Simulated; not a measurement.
# Single-point calculation of BN

BN (Cm, 2 atoms in the cell), computed with DFT PBEsol, scalar-relativistic, plane waves, PAW, no spin polarisation.

The structure derives from a Materials Project entry. It belongs to a series of runs on one base structure; here: atom 1 (B) moved by (-0.100, -0.100) A along x and y. Figures and captions count atoms from 1; the log counts them from 0 in places.

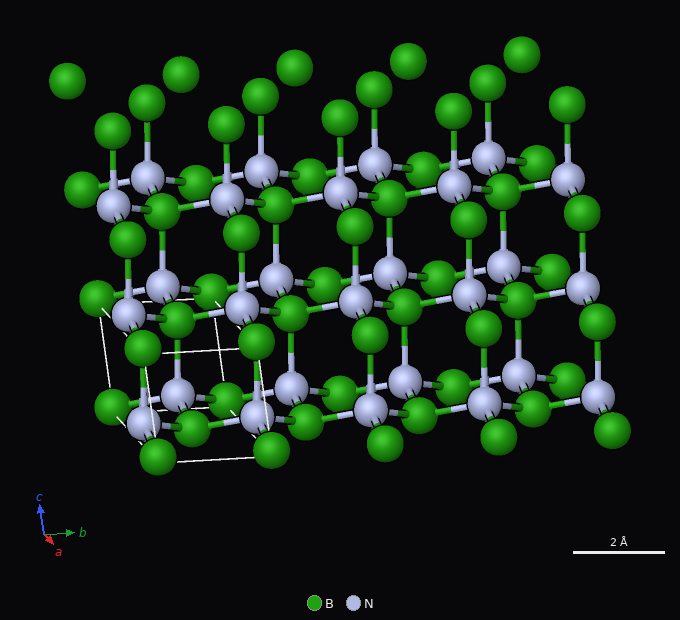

**Figure 1.** The input geometry (ball-and-stick view of the cell 2 times as large as that of the calculation, set on its symmetry axes, repeated 1 × 4 × 3, seen slightly off an axis). Near neighbours in the crystal (not all of them lie inside the picture): B has 4 N at 1.46 to 1.69 Å; N has 4 B at 1.46 to 1.69 Å.

The input
```yaml
crystal:
  lattice:
    - [0.0, 1.813001, 1.813001]
    - [1.813001, 0.0, 1.813001]
    - [1.813001, 1.813001, 0.0]
  atoms:
    - { symbol: B, position: [0.0, 0.0, -0.0551571676] }
    - { symbol: "N", position: [0.75, 0.75, 0.75] }
basis:
  ecutwfc: 420
kpoints:
  mp_grid: { grid: [12, 12, 12] }
hamiltonian:
  xc: pbesol
scf:
  occupations: { method: gaussian, width: 0.05 }
output:
  forces: true
  stress: true
  eigenvalues: true
  write_density: true
  write_potential: true
  elf: true
  volumetric_format: npy
```

Launched with:
```bash
dft run input.yaml --threads 1 --pin off --max-ram 2560MiB --backend cpu --events-out ev --progress --plain --runs-dir out
```

Output
```
Engine: dft, x86_64-unknown-linux-gnu
Pseudopotentials: kind: paw
Pseudopotential: B, paw, valence charge 3, recommended cutoff 420 eV (normal), B.paw
Pseudopotential: N, paw, valence charge 5, recommended cutoff 420 eV (normal), N.paw
Functional definition: PBEsol
  exchange = pbesol_x
  correlation = pbesol_c
Crystal: 2 atoms, lattice volume = 11.919 Å³
Basis set: ecut = 420 eV, 259 PW (Γ), exchange–correlation on 36×36×36 points (8 copies of the dense FFT grid, shifted against one another)
Bands: 8, of which v1, the nominal top of the filled ones, is band 4 counted from 1 (3 counted from 0)
Symmetry: 2 space group operations
Space group: Cm (ITA 8), of the structure as read, at distance tolerance 2.3e-5 Å
k-points: 476 of 1728 (time reversal used)
Non-local potential: B, projectors of the file, l = 0: 2, l = 1: 2, l = 2: 1
Non-local potential: N, projectors of the file, l = 0: 2, l = 1: 2, l = 2: 1
PAW form: soft (Blöchl's): semilocal exchange-correlation on the pseudo side does not see the compensation charge
PAW frozen core: B, regenerated for the run's functional, and the local potential with it (the file was generated under x = pbe(κ = 0.804, μ = 0.2195149727645171), c = pbe(β = 0.06672455060314922))
PAW frozen core: N, regenerated for the run's functional, and the local potential with it (the file was generated under x = pbe(κ = 0.804, μ = 0.2195149727645171), c = pbe(β = 0.06672455060314922))
PAW one-centre angular grid: B, 110 points (default); XC on 64 Gauss nodes
PAW one-centre angular grid: N, 110 points (default); XC on 64 Gauss nodes
Initial density: superposition of atomic densities (neutral atoms: chi_scale 0, normalization atom), corrected by the library's trained network
Initial wavefunctions: pseudopotential atomic-orbital guess
Functional: x = pbesol(κ = 0.804, μ = 0.12345679012345678), c = pbesol(β = 0.046)
SCF iter   1: F=—  HF=-533.599539 eV  |F-HF|=—  |Δ(HF+E_count)|=         —  Δρ=8.90e-3  dr2=7.20e-3  ethr=1.77e-3  ⟨swp⟩=4.2  Hψ=24049  notcnv=0
preconditioner: auto → none  [insulator: Δε(μ)=2.925 eV  Ē_g=19.803 eV  σ=0.050 eV  W_gap=1.00  n_scr=0 (ndim 8)  ℏωp=30.4 eV  f_vac=0.000  D(μ)=0.00/eV (n_scr^D=0)  ε∞_Penn≈3.4]
SCF iter   2: F=—  HF=-533.597466 eV  |F-HF|=—  |Δ(HF+E_count)|=   2.07e-3  Δρ=2.64e-3  dr2=6.07e-4  ethr=9.00e-5  ⟨swp⟩=2.3  Hψ=9671  notcnv=0
SCF iter   3: F=—  HF=-533.597297 eV  |F-HF|=—  |Δ(HF+E_count)|=   1.70e-4  Δρ=9.35e-4  dr2=6.52e-5  ethr=7.59e-6  ⟨swp⟩=2.0  Hψ=5584  notcnv=0
SCF iter   4: F=—  HF=-533.597288 eV  |F-HF|=—  |Δ(HF+E_count)|=   8.81e-6  Δρ=1.92e-4  dr2=2.14e-6  ethr=8.15e-7  ⟨swp⟩=2.0  Hψ=5665  notcnv=0
iter 5 did not close the SCF: its close was put off for the readings that it lacked (scf_convergence_deferred on its scf_iter line)
SCF iter   5: F=-533.597288 eV  HF=-533.597288 eV  |F-HF|=8.83e-9  |Δ(HF+E_count)|=   3.07e-7  Δρ=1.88e-5  dr2=1.46e-8  ethr=2.67e-8  ⟨swp⟩=2.0  Hψ=5681  notcnv=0
SCF iter   6: F=-533.597288 eV  HF=-533.597288 eV  |F-HF|=7.98e-11  |Δ(HF+E_count)|=   1.01e-8  Δρ=1.33e-6  dr2=5.07e-11  ethr=1.82e-10  ⟨swp⟩=4.4  Hψ=17696  notcnv=0
SCF 1 converged in 6 iterations: F = -533.597288 eV  dr2 = 5.07e-11
  greatest PAW one-centre occupation: 0.786 electrons in one spin orbital (limit 2), on the N atom at site 1 (counted from 0), in its partial waves of l = 0
```

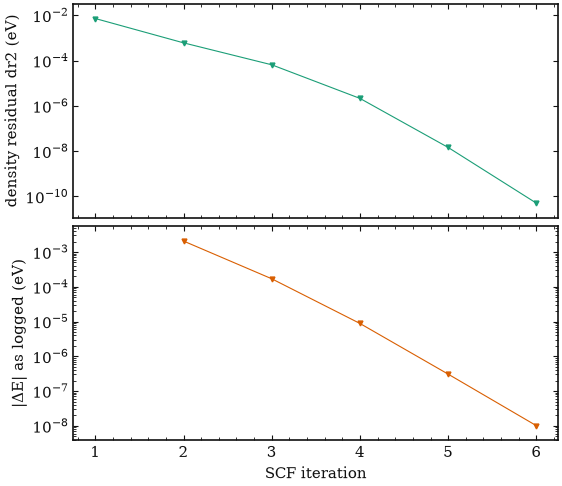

**Figure 2.** Convergence of the self-consistent field: density residual dr2 and size of the energy change against the SCF iteration. The residual falls at every step.

```
SCF converged after 6 iterations
Free energy (F): -533.597288 eV
Harris-Foulkes:  -533.597288 eV  (|F-HF|=7.98e-11)
Internal energy: -533.597288 eV  (E = F + TS)
E sigma→0 (E₀):  -533.597288 eV
Fermi energy:    13.502911 eV
--- Per-component energies (eV) ---
  E_band       = 24.966541
  E_kinetic    = 184.778209
  E_local      = -176.710121  (includes V_loc(G=0)·N_el)
  E_nonlocal   = 56.898779
  E_hartree    = 49.070511
  E_xc         = -92.562193
  E_vxc        = -115.543907  (∫ρ·V_xc dr)
  E_paw        = -198.580576  (= ΣΔE_a)
  E_vpaw       = -22.597547  (= ΣTr[D̂ρ^β])
  E_aug_tail   = 0.000099  (compensation charges beyond the density's cutoff)
  E_ewald      = -356.534805
  E_core_change = 0.042810  (= ΣΔE_core)
  E_smearing   = -0.000000  (= −TS)
  E_closure    = -0.000000  (closes the sum)
  Σ components = -533.597288   (vs F -533.597288, Δ=0.00e0)
--- Forces (eV/Å), atoms counted from 1 ---
  atom   1  B      2.34618483     2.34618483     0.94494957
  atom   2  N     -2.34618557    -2.34618557    -0.94494873
  max |Σ_I F_I| component: 8.43e-7 eV/Å
--- Stress (GPa, compression-positive) ---
       -0.994851       6.181758       2.481592
        6.181758      -0.994851       2.481592
        2.481520       2.481520       0.526887
  P = ⅓ Tr σ = -0.4876 GPa (-4.876 kbar)
--- Band table (eV; the first three rows and the last of 476) ---
  k-point 0: bands = ["-9.1764", "9.6096", "11.0761", "11.9980", "19.0573", "19.5330", "20.6236", "21.4547"]
  k-point 1: bands = ["-9.0062", "9.4411", "10.9356", "10.9638", "19.4964", "19.6863", "20.9641", "21.7821"]
  k-point 2: bands = ["-8.5019", "8.3833", "9.3758", "10.5875", "19.9928", "20.0060", "21.7481", "22.7334"]
  k-point 475: bands = ["-5.0372", "0.0060", "8.7158", "9.7981", "20.2977", "21.5793", "23.0907", "26.4190"]
```

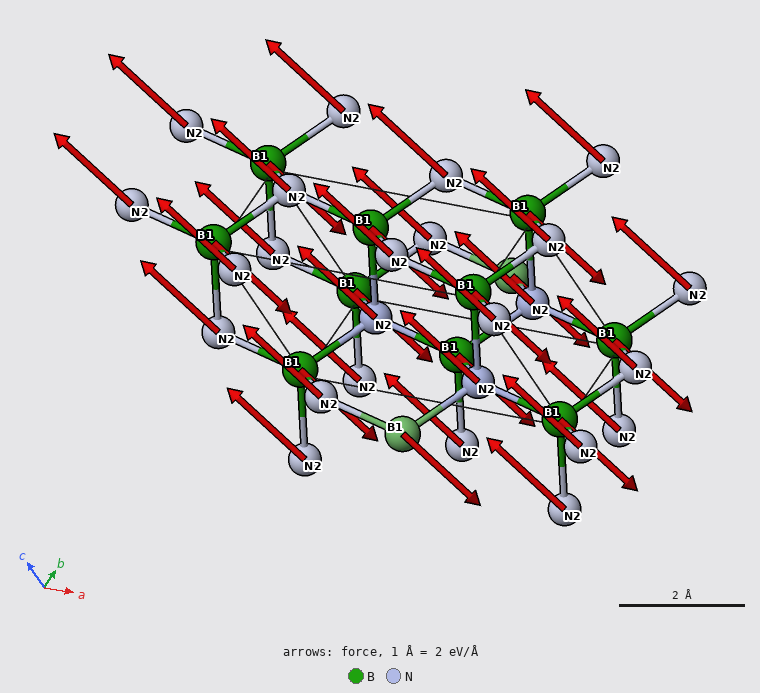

**Figure 3.** Forces on the atoms as red arrows (ball-and-stick view of the cell 2 times as large as that of the calculation, set on its symmetry axes, seen at an oblique angle; neighbours outside the cell are drawn fainter; atoms are numbered from 1 in the order of the input). The largest act on N2 (3.45 eV/Å); B1 (3.45 eV/Å). The geometry is not a stationary point of this energy.

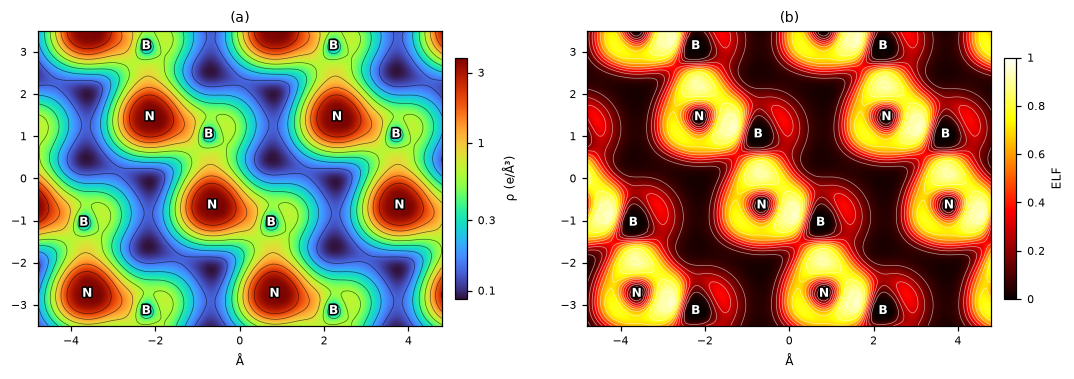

**Figure 4.** (a) valence charge density (pseudo); (b) ELF on the (010) plane of the conventional cell. Atoms in the plane: B and N. B–N (1.46 Å): ρ is about 1.8 e/Å³ halfway; the ELF peaks at about 0.95 between the atoms, which marks a shared but strongly polarised pair. Away from the nuclei the density in this plane falls to 0.09 e/Å³ at its lowest. In a PAW calculation such maps are meaningful between the atoms, not at the nuclei.

Summary

```csv
quantity,value
outcome,converged
space group (tolerance 0.01 Å),Cm (8)
electrons treated,8
free energy,−533.5973 eV
Fermi energy,13.503 eV
gap on the k-point mesh,3.01 eV
pressure,−0.49 GPa
largest force (length of the vector),3.450 eV/Å
hardware,"1 thread of Intel Xeon (Granite Rapids), 32 GiB of memory available, shared host"
wall time,3.5 s
peak memory,0.41 GiB
```
